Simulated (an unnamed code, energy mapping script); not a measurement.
# EuGe3Ir: exchange couplings from total energies

How strongly do the moments of EuGe3Ir couple under PBE+U (6 eV)? The plan is to run several orders and fit a Heisenberg model.

Main program and level: unnamed code; PBE with U = 6 eV on Eu f, ortho-atomic projectors; plane waves, U on orthogonalised atomic orbitals unless named otherwise, collinear spin, no spin–orbit coupling.

**Measured values to reproduce.**

For EuIrGe3, tetragonal BaNiSn3-type (In-flux-grown single crystal), “Magnetic properties and complex magnetic phase diagram in non centrosymmetric EuRhGe3 and EuIrGe3 single crystals” (2015, arxiv:1503.00936) gives, by magnetic susceptibility at 0.1 T: ordering temperature (TN1, paramagnetic to amplitude-modulated AFM) 12.4 K [measured in 0.1 T; upper transition, into the incommensurate amplitude-modulated phase …].

Most raw output is cut from this account.

## Step 1: The starting structure

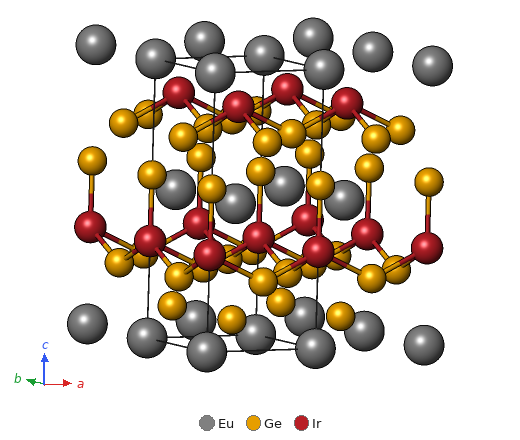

The cell as given, slightly off an axis (europium grey, germanium orange, iridium red). 2×2×1 cells are drawn. This picture shows the conventional cell, with its axes. Some periodic images of atoms are drawn too.

The cell comes from a database of computed structures, and need not be the one that the compound takes in experiment.

The U corrects the self-interaction that lets semilocal functionals spread d and f electrons too far. Its value here is typed, not computed.

## Step 2: Parallel start in cell A (10 atoms)

Each cell gets its own parallel run on the same mesh, so that most of the mesh error cancels in the differences.

The input, input.yaml:

```yaml
crystal:
  lattice:
    - [2.236154, -2.236154, -5.067373]
    - [2.236154, -2.236154, 5.067373]
    - [-4.472308, -4.472308, 0.0]
  atoms:
    - { symbol: Eu, position: [0.499649, 0.500351, 0.5], spin: 7.0 }
    - { symbol: Eu, position: [0.999649, 0.000351, 0.0], spin: 7.0 }
    - { symbol: Ge, position: [0.504924, 0.995076, 0.25] }
    - { symbol: Ge, position: [0.004924, 0.495076, 0.75] }
    - { symbol: Ge, position: [0.004924, 0.495076, 0.25] }
    - { symbol: Ge, position: [0.504924, 0.995076, 0.75] }
    - { symbol: Ge, position: [0.915619, 0.084381, 0.5] }
    - { symbol: Ge, position: [0.415619, 0.584381, 0.0] }
    - { symbol: Ir, position: [0.152284, 0.847716, 0.5] }
    - { symbol: Ir, position: [0.652284, 0.347716, 0.0] }
magnetization:
  spin_polarized: true
kpoints:
  mp_grid: { grid: [8, 8, 7] }
hamiltonian:
  xc: pbe
  hubbard:
    sites:
      - { species: Eu, l: f, u_eff: 6.0 }
      - { site: 0, l: f, u_eff: 6.0, starting_ns: [{ spin: up, occupation_matrix: eu1_major }, { spin: down, occupation_matrix: eu1_minor }] }
      - { site: 1, l: f, u_eff: 6.0, starting_ns: [{ spin: up, occupation_matrix: eu1_major }, { spin: down, occupation_matrix: eu1_minor }] }
    projectors: ortho-atomic
    occupation_matrices:
      eu1_major:
        matrix:
          - [0.987, 0.0, 0.0, 0.0, 0.0, 0.0, 0.0]
          - [0.0, 0.992, 0.0, 0.0, 0.0, -0.003, 0.0]
          - [0.0, 0.0, 0.992, 0.0, 0.0, 0.0, 0.003]
          - [0.0, 0.0, 0.0, 0.992, 0.0, 0.0, 0.0]
          - [0.0, 0.0, 0.0, 0.0, 0.986, 0.0, 0.0]
          - [0.0, -0.003, 0.0, 0.0, 0.0, 0.991, 0.0]
          - [0.0, 0.0, 0.003, 0.0, 0.0, 0.0, 0.991]
      eu1_minor:
        matrix:
          - [0.002, 0.0, 0.0, 0.0, 0.0, 0.0, 0.0]
          - [0.0, 0.001, 0.0, 0.0, 0.0, 0.0, 0.0]
          - [0.0, 0.0, 0.001, 0.0, 0.0, 0.0, 0.0]
          - [0.0, 0.0, 0.0, 0.002, 0.0, 0.0, 0.0]
          - [0.0, 0.0, 0.0, 0.0, 0.002, 0.0, 0.0]
          - [0.0, 0.0, 0.0, 0.0, 0.0, 0.001, 0.0]
          - [0.0, 0.0, 0.0, 0.0, 0.0, 0.0, 0.001]
scf:
  occupations: { method: fermi_dirac, width: 0.1 }
output:
  eigenvalues: true
```

The run is started by

```bash
> dft run input.yaml --threads 8 --pin off --max-ram 61440MiB --backend cuda --events-out ev --progress --plain --runs-dir out --max-vram 78GiB
```

Run time: 7.3 s. Hardware: 1 × NVIDIA GB200 with 8 threads of Arm Neoverse V2, shared host; peak memory 1.7 GiB.

Spin moment in the sphere by atom:

```csv
atom,spin moment in the sphere (μB)
Eu1,6.91
Eu2,6.91
Ge3,-0.01
Ge4,-0.01
Ge5,-0.01
Ge6,-0.01
Ge7,-0.01
Ge8,-0.01
Ir9,-0.03
Ir10,-0.03
```

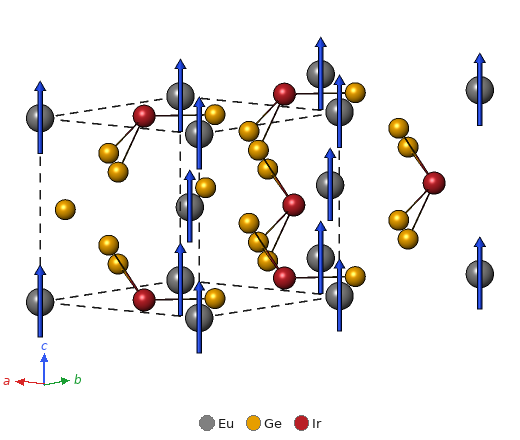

Spin moment in the sphere as arrows, the longest 6.91 μB. Up and down stand for the sign. Arrows give size and sign along the axis of quantisation, drawn up and down the page. 1×2×1 cells are drawn. Some periodic images of atoms are drawn too.

The run ends ferromagnetic.

## Step 3: Run 2 (compensated +−; cell A, 10 atoms)

This order reverses 4 of the 4 neighbours at 4.47 Å, 4 of the 8 neighbours at 5.97 Å and 0 of the 4 neighbours at 6.33 Å, counted for an average magnetic atom.

input.yaml, as its differences from that of step 2:

```diff
@@ -7,3 +7,3 @@
     - { symbol: Eu, position: [0.499649, 0.500351, 0.5], spin: 7.0 }
-    - { symbol: Eu, position: [0.999649, 0.000351, 0.0], spin: 7.0 }
+    - { symbol: Eu, position: [0.999649, 0.000351, 0.0], spin: -7.0 }
     - { symbol: Ge, position: [0.504924, 0.995076, 0.25] }
@@ -26,3 +26,3 @@
       - { site: 0, l: f, u_eff: 6.0, starting_ns: [{ spin: up, occupation_matrix: eu1_major }, { spin: down, occupation_matrix: eu1_minor }] }
-      - { site: 1, l: f, u_eff: 6.0, starting_ns: [{ spin: up, occupation_matrix: eu1_major }, { spin: down, occupation_matrix: eu1_minor }] }
+      - { site: 1, l: f, u_eff: 6.0, starting_ns: [{ spin: up, occupation_matrix: eu1_minor }, { spin: down, occupation_matrix: eu1_major }] }
     projectors: ortho-atomic
```

Wall time 6.7 s (1 × NVIDIA GB200 with 8 threads); peak memory 1.7 GiB; 34 s of CPU time.

Spin moment in the sphere by atom:

```
atom  spin moment in the sphere (μB)
 Eu1                            6.92
 Eu2                           -6.92
 Ge3                            0.00
 Ge4                            0.00
 Ge5                            0.00
 Ge6                            0.00
 Ge7                            0.00
 Ge8                            0.00
 Ir9                           -0.01
Ir10                            0.01
```

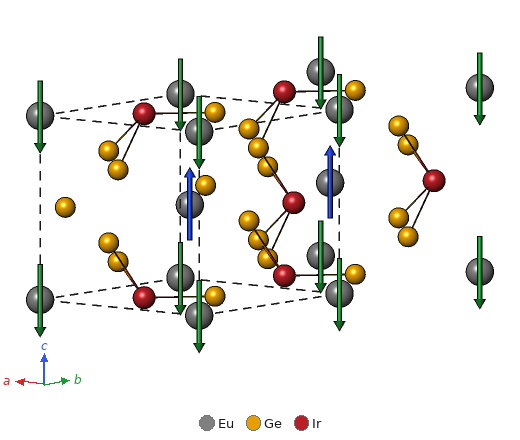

Spin moment in the sphere as arrows, the longest 6.92 μB. Up and down stand for the sign. Arrows give size and sign along the axis of quantisation, drawn up and down the page. The two directions have two colours. 1×2×1 cells are drawn. Some periodic images of atoms are drawn too.

The run ends antiferromagnetic, 1.75 meV a magnetic atom below the parallel order of its cell (energies taken at zero occupation width, not the printed F).

## Step 4: Run 3 (parallel; cell B, 10 atoms)

The parallel order again, as the reference for this cell.

This run holds the same structure in another cell (a 5.973 → 4.472 Å, b 5.973 → 4.472 Å, c 6.325 → 10.135 Å, γ 116.1 → 90.0°).

The input, input.yaml:

```yaml
crystal:
  lattice:
    - [0.0, -4.472308, 0.0]
    - [-4.472308, 0.0, 0.0]
    - [0.0, 0.0, -10.134746]
  atoms:
    - { symbol: Eu, position: [0.5, 0.5, 0.499649], spin: 7.0 }
    - { symbol: Eu, position: [0.0, 0.0, 0.999649], spin: 7.0 }
    - { symbol: Ge, position: [0.5, 0.0, 0.254924] }
    - { symbol: Ge, position: [0.0, 0.5, 0.754924] }
    - { symbol: Ge, position: [0.0, 0.5, 0.254924] }
    - { symbol: Ge, position: [0.5, 0.0, 0.754924] }
    - { symbol: Ge, position: [0.5, 0.5, 0.915619] }
    - { symbol: Ge, position: [0.0, 0.0, 0.415619] }
    - { symbol: Ir, position: [0.5, 0.5, 0.152284] }
    - { symbol: Ir, position: [0.0, 0.0, 0.652284] }
magnetization:
  spin_polarized: true
kpoints:
  mp_grid: { grid: [10, 10, 5] }
hamiltonian:
  xc: pbe
  hubbard:
    sites:
      - { species: Eu, l: f, u_eff: 6.0 }
      - { site: 0, l: f, u_eff: 6.0, starting_ns: [{ spin: up, occupation_matrix: eu1_major }, { spin: down, occupation_matrix: eu1_minor }] }
      - { site: 1, l: f, u_eff: 6.0, starting_ns: [{ spin: up, occupation_matrix: eu1_major }, { spin: down, occupation_matrix: eu1_minor }] }
    projectors: ortho-atomic
    occupation_matrices:
      eu1_major:
        matrix:
          - [0.987, 0.0, 0.0, 0.0, 0.0, 0.0, 0.0]
          - [0.0, 0.992, 0.0, 0.0, 0.0, -0.003, 0.0]
          - [0.0, 0.0, 0.992, 0.0, 0.0, 0.0, 0.003]
          - [0.0, 0.0, 0.0, 0.992, 0.0, 0.0, 0.0]
          - [0.0, 0.0, 0.0, 0.0, 0.986, 0.0, 0.0]
          - [0.0, -0.003, 0.0, 0.0, 0.0, 0.991, 0.0]
          - [0.0, 0.0, 0.003, 0.0, 0.0, 0.0, 0.991]
      eu1_minor:
        matrix:
          - [0.002, 0.0, 0.0, 0.0, 0.0, 0.0, 0.0]
          - [0.0, 0.001, 0.0, 0.0, 0.0, 0.0, 0.0]
          - [0.0, 0.0, 0.001, 0.0, 0.0, 0.0, 0.0]
          - [0.0, 0.0, 0.0, 0.002, 0.0, 0.0, 0.0]
          - [0.0, 0.0, 0.0, 0.0, 0.002, 0.0, 0.0]
          - [0.0, 0.0, 0.0, 0.0, 0.0, 0.001, 0.0]
          - [0.0, 0.0, 0.0, 0.0, 0.0, 0.0, 0.001]
scf:
  occupations: { method: fermi_dirac, width: 0.1 }
output:
  eigenvalues: true
```

Elapsed: 2.7 s, on 1 × NVIDIA GB200 with 8 threads; peak memory 1.6 GiB.

The run ends ferromagnetic. For each magnetic atom its energy differs from the parallel run of the first cell by 0.86 meV, an error that one common reference would have brought in.

## Step 5: Run 4 (compensated +−; cell B, 10 atoms)

This order reverses 0 of the 4 neighbours at 4.47 Å, 8 of the 8 neighbours at 5.97 Å and 0 of the 4 neighbours at 6.33 Å, counted for an average magnetic atom.

input.yaml, as its differences from that of step 4:

```diff
@@ -7,3 +7,3 @@
     - { symbol: Eu, position: [0.5, 0.5, 0.499649], spin: 7.0 }
-    - { symbol: Eu, position: [0.0, 0.0, 0.999649], spin: 7.0 }
+    - { symbol: Eu, position: [0.0, 0.0, 0.999649], spin: -7.0 }
     - { symbol: Ge, position: [0.5, 0.0, 0.254924] }
@@ -26,3 +26,3 @@
       - { site: 0, l: f, u_eff: 6.0, starting_ns: [{ spin: up, occupation_matrix: eu1_major }, { spin: down, occupation_matrix: eu1_minor }] }
-      - { site: 1, l: f, u_eff: 6.0, starting_ns: [{ spin: up, occupation_matrix: eu1_major }, { spin: down, occupation_matrix: eu1_minor }] }
+      - { site: 1, l: f, u_eff: 6.0, starting_ns: [{ spin: up, occupation_matrix: eu1_minor }, { spin: down, occupation_matrix: eu1_major }] }
     projectors: ortho-atomic
```

The job ended after 2.5 s (1 × NVIDIA GB200 with 8 threads; peak memory 1.7 GiB).

The run ends antiferromagnetic, 2.79 meV a magnetic atom below the parallel order of its cell (energies taken at zero occupation width, not the printed F).

## Step 6: Order 5: parallel, cell C of 10 atoms

A new cell needs its own zero of energy.

This run holds the same structure in another cell (b 4.472 → 5.973 Å, c 10.135 → 8.700 Å, α 90.0 → 72.4°, β 90.0 → 75.1°, γ 90.0 → 68.0°).

The input, input.yaml:

```yaml
crystal:
  lattice:
    - [4.472308, 0.0, 0.0]
    - [2.236154, -2.236154, -5.067373]
    - [2.236154, 6.708462, -5.067373]
  atoms:
    - { symbol: Eu, position: [0.000351, 0.9994735, 0.9998245], spin: 7.0 }
    - { symbol: Eu, position: [0.000351, 0.4994735, 0.4998245], spin: 7.0 }
    - { symbol: Ge, position: [0.745076, 0.632386, 0.877462] }
    - { symbol: Ge, position: [0.745076, 0.132386, 0.377462] }
    - { symbol: Ge, position: [0.245076, 0.382386, 0.127462] }
    - { symbol: Ge, position: [0.245076, 0.882386, 0.627462] }
    - { symbol: Ge, position: [0.584381, 0.1234285, 0.7078095] }
    - { symbol: Ge, position: [0.584381, 0.6234285, 0.2078095] }
    - { symbol: Ir, position: [0.347716, 0.478426, 0.826142] }
    - { symbol: Ir, position: [0.347716, 0.978426, 0.326142] }
magnetization:
  spin_polarized: true
kpoints:
  mp_grid: { grid: [11, 11, 11] }
hamiltonian:
  xc: pbe
  hubbard:
    sites:
      - { species: Eu, l: f, u_eff: 6.0 }
      - { site: 0, l: f, u_eff: 6.0, starting_ns: [{ spin: up, occupation_matrix: eu1_major }, { spin: down, occupation_matrix: eu1_minor }] }
      - { site: 1, l: f, u_eff: 6.0, starting_ns: [{ spin: up, occupation_matrix: eu1_major }, { spin: down, occupation_matrix: eu1_minor }] }
    projectors: ortho-atomic
    occupation_matrices:
      eu1_major:
        matrix:
          - [0.987, 0.0, 0.0, 0.0, 0.0, 0.0, 0.0]
          - [0.0, 0.992, 0.0, 0.0, 0.0, -0.003, 0.0]
          - [0.0, 0.0, 0.992, 0.0, 0.0, 0.0, 0.003]
          - [0.0, 0.0, 0.0, 0.992, 0.0, 0.0, 0.0]
          - [0.0, 0.0, 0.0, 0.0, 0.986, 0.0, 0.0]
          - [0.0, -0.003, 0.0, 0.0, 0.0, 0.991, 0.0]
          - [0.0, 0.0, 0.003, 0.0, 0.0, 0.0, 0.991]
      eu1_minor:
        matrix:
          - [0.002, 0.0, 0.0, 0.0, 0.0, 0.0, 0.0]
          - [0.0, 0.001, 0.0, 0.0, 0.0, 0.0, 0.0]
          - [0.0, 0.0, 0.001, 0.0, 0.0, 0.0, 0.0]
          - [0.0, 0.0, 0.0, 0.002, 0.0, 0.0, 0.0]
          - [0.0, 0.0, 0.0, 0.0, 0.002, 0.0, 0.0]
          - [0.0, 0.0, 0.0, 0.0, 0.0, 0.001, 0.0]
          - [0.0, 0.0, 0.0, 0.0, 0.0, 0.0, 0.001]
scf:
  occupations: { method: fermi_dirac, width: 0.1 }
output:
  eigenvalues: true
```

It took 25 s on 1 × NVIDIA GB200 with 8 threads; peak memory 3.9 GiB; 2.5 min of CPU time.

The run ends ferromagnetic. For each magnetic atom its energy differs from the parallel run of the first cell by -1.10 meV, an error that one common reference would have brought in.

## Step 7: Run 6 (compensated +−; cell C, 10 atoms)

This order reverses 2 of the 4 neighbours at 4.47 Å, 4 of the 8 neighbours at 5.97 Å and 4 of the 4 neighbours at 6.33 Å, counted for an average magnetic atom.

input.yaml, as its differences from that of step 6:

```diff
@@ -7,3 +7,3 @@
     - { symbol: Eu, position: [0.000351, 0.9994735, 0.9998245], spin: 7.0 }
-    - { symbol: Eu, position: [0.000351, 0.4994735, 0.4998245], spin: 7.0 }
+    - { symbol: Eu, position: [0.000351, 0.4994735, 0.4998245], spin: -7.0 }
     - { symbol: Ge, position: [0.745076, 0.632386, 0.877462] }
@@ -26,3 +26,3 @@
       - { site: 0, l: f, u_eff: 6.0, starting_ns: [{ spin: up, occupation_matrix: eu1_major }, { spin: down, occupation_matrix: eu1_minor }] }
-      - { site: 1, l: f, u_eff: 6.0, starting_ns: [{ spin: up, occupation_matrix: eu1_major }, { spin: down, occupation_matrix: eu1_minor }] }
+      - { site: 1, l: f, u_eff: 6.0, starting_ns: [{ spin: up, occupation_matrix: eu1_minor }, { spin: down, occupation_matrix: eu1_major }] }
     projectors: ortho-atomic
```

Run time: 25 s. Hardware: 1 × NVIDIA GB200 with 8 threads; peak memory 3.9 GiB.

The run ends antiferromagnetic, 2.89 meV a magnetic atom below the parallel order of its cell (energies taken at zero occupation width, not the printed F).

## Step 8: Order 7: parallel, cell D of 15 atoms

The input, input.yaml:

```yaml
crystal:
  lattice:
    - [2.236154, -2.236154, -5.067373]
    - [2.236154, -2.236154, 5.067373]
    - [-8.944616, -4.472308, 0.0]
  atoms:
    - { symbol: Eu, position: [0.332982333, 0.333684333, 0.666666667], spin: 7.0 }
    - { symbol: Eu, position: [0.666315667, 0.667017667, 0.333333333], spin: 7.0 }
    - { symbol: Eu, position: [0.999649, 0.000351, 0.0], spin: 7.0 }
    - { symbol: Ge, position: [0.254924, 0.745076, 0.5] }
    - { symbol: Ge, position: [0.588257333, 0.078409333, 0.166666667] }
    - { symbol: Ge, position: [0.921590667, 0.411742667, 0.833333333] }
    - { symbol: Ge, position: [0.754924, 0.245076, 0.5] }
    - { symbol: Ge, position: [0.088257333, 0.578409333, 0.166666667] }
    - { symbol: Ge, position: [0.421590667, 0.911742667, 0.833333333] }
    - { symbol: Ge, position: [0.748952333, 0.917714333, 0.666666667] }
    - { symbol: Ge, position: [0.082285667, 0.251047667, 0.333333333] }
    - { symbol: Ge, position: [0.415619, 0.584381, 0.0] }
    - { symbol: Ir, position: [0.985617333, 0.681049333, 0.666666667] }
    - { symbol: Ir, position: [0.318950667, 0.014382667, 0.333333333] }
    - { symbol: Ir, position: [0.652284, 0.347716, 0.0] }
magnetization:
  spin_polarized: true
kpoints:
  mp_grid: { grid: [9, 9, 9] }
hamiltonian:
  xc: pbe
  hubbard:
    sites:
      - { species: Eu, l: f, u_eff: 6.0 }
      - { site: 0, l: f, u_eff: 6.0, starting_ns: [{ spin: up, occupation_matrix: eu1_major }, { spin: down, occupation_matrix: eu1_minor }] }
      - { site: 1, l: f, u_eff: 6.0, starting_ns: [{ spin: up, occupation_matrix: eu1_major }, { spin: down, occupation_matrix: eu1_minor }] }
      - { site: 2, l: f, u_eff: 6.0, starting_ns: [{ spin: up, occupation_matrix: eu1_major }, { spin: down, occupation_matrix: eu1_minor }] }
    projectors: ortho-atomic
    occupation_matrices:
      eu1_major:
        matrix:
          - [0.987, 0.0, 0.0, 0.0, 0.0, 0.0, 0.0]
          - [0.0, 0.992, 0.0, 0.0, 0.0, -0.003, 0.0]
          - [0.0, 0.0, 0.992, 0.0, 0.0, 0.0, 0.003]
          - [0.0, 0.0, 0.0, 0.992, 0.0, 0.0, 0.0]
          - [0.0, 0.0, 0.0, 0.0, 0.986, 0.0, 0.0]
          - [0.0, -0.003, 0.0, 0.0, 0.0, 0.991, 0.0]
          - [0.0, 0.0, 0.003, 0.0, 0.0, 0.0, 0.991]
      eu1_minor:
        matrix:
          - [0.002, 0.0, 0.0, 0.0, 0.0, 0.0, 0.0]
          - [0.0, 0.001, 0.0, 0.0, 0.0, 0.0, 0.0]
          - [0.0, 0.0, 0.001, 0.0, 0.0, 0.0, 0.0]
          - [0.0, 0.0, 0.0, 0.002, 0.0, 0.0, 0.0]
          - [0.0, 0.0, 0.0, 0.0, 0.002, 0.0, 0.0]
          - [0.0, 0.0, 0.0, 0.0, 0.0, 0.001, 0.0]
          - [0.0, 0.0, 0.0, 0.0, 0.0, 0.0, 0.001]
scf:
  occupations: { method: fermi_dirac, width: 0.1 }
output:
  eigenvalues: true
```

Elapsed: 11 s, on 1 × NVIDIA GB200 with 8 threads; peak memory 3.2 GiB.

The run ends ferromagnetic. For each magnetic atom its energy differs from the parallel run of the first cell by -0.96 meV, an error that one common reference would have brought in.

## Step 9: Run 8 (uncompensated ++−; cell D, 15 atoms)

This order reverses 2.67 of the 4 neighbours at 4.47 Å, 2.67 of the 8 neighbours at 5.97 Å and 1.33 of the 4 neighbours at 6.33 Å, counted for an average magnetic atom.

input.yaml, as its differences from that of step 8:

```diff
@@ -8,3 +8,3 @@
     - { symbol: Eu, position: [0.666315667, 0.667017667, 0.333333333], spin: 7.0 }
-    - { symbol: Eu, position: [0.999649, 0.000351, 0.0], spin: 7.0 }
+    - { symbol: Eu, position: [0.999649, 0.000351, 0.0], spin: -7.0 }
     - { symbol: Ge, position: [0.254924, 0.745076, 0.5] }
@@ -32,3 +32,3 @@
       - { site: 1, l: f, u_eff: 6.0, starting_ns: [{ spin: up, occupation_matrix: eu1_major }, { spin: down, occupation_matrix: eu1_minor }] }
-      - { site: 2, l: f, u_eff: 6.0, starting_ns: [{ spin: up, occupation_matrix: eu1_major }, { spin: down, occupation_matrix: eu1_minor }] }
+      - { site: 2, l: f, u_eff: 6.0, starting_ns: [{ spin: up, occupation_matrix: eu1_minor }, { spin: down, occupation_matrix: eu1_major }] }
     projectors: ortho-atomic
```

Elapsed: 12 s, on 1 × NVIDIA GB200 with 8 threads; peak memory 3.3 GiB.

The run ends ferrimagnetic, 2.18 meV a magnetic atom below the parallel order of its cell (energies taken at zero occupation width, not the printed F).

(Part 1 of 2 ends here.)

[Logs and program files are shortened in this print: banners, set-up blocks, solver, clock and traceback lines can be left out without a mark of their own.]

[Logs are printed without paths, hosts, clocks, repeated set-up lines and the standing remarks that a program may print on its own settings, such as how far it seeks lower states.]

[Hosts, paths, dates, database ids (printed as entryN), source tags and the programs' standing remarks are cut or masked in the printed files.]

[Where a cell is said to come from a database of computed structures, the database is the Materials Project.]
